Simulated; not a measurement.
# Br on the O site in SnO₂: how the atoms around it move

Br on the O site in SnO₂, a crystal with space group P4₂/mnm: charge state +1, in a supercell of 72 atoms. The atoms were relaxed with r²SCAN.

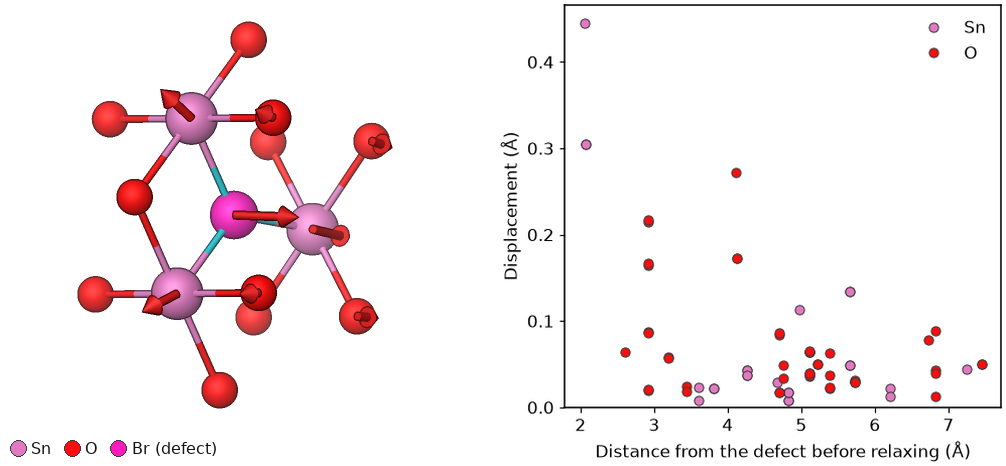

Left: the surroundings of the defect before relaxing, with arrows 3 times as long as the displacements. Right: how far each other atom moves.

The nearest neighbours of the Br atom are three Sn. Their distance from it grows from 2.06 to 2.46 Å on average. They don't all do so alike: afterwards they lie between 2.42 and 2.48 Å away. Br itself leaves the site's centre by 0.44 Å. The largest displacement of another atom is 0.44 Å; beyond 4.8 Å, half the shortest distance between a defect and its periodic image, no atom moves by more than 0.14 Å.

Cost of the run (relaxation of atoms, r2SCAN, Sn24BrO47, 72 atoms, charge +1, k-mesh 1×1×1, cutoff 500 eV): 3.1 min of wall time on 4 threads of Arm Neoverse V2, shared host.
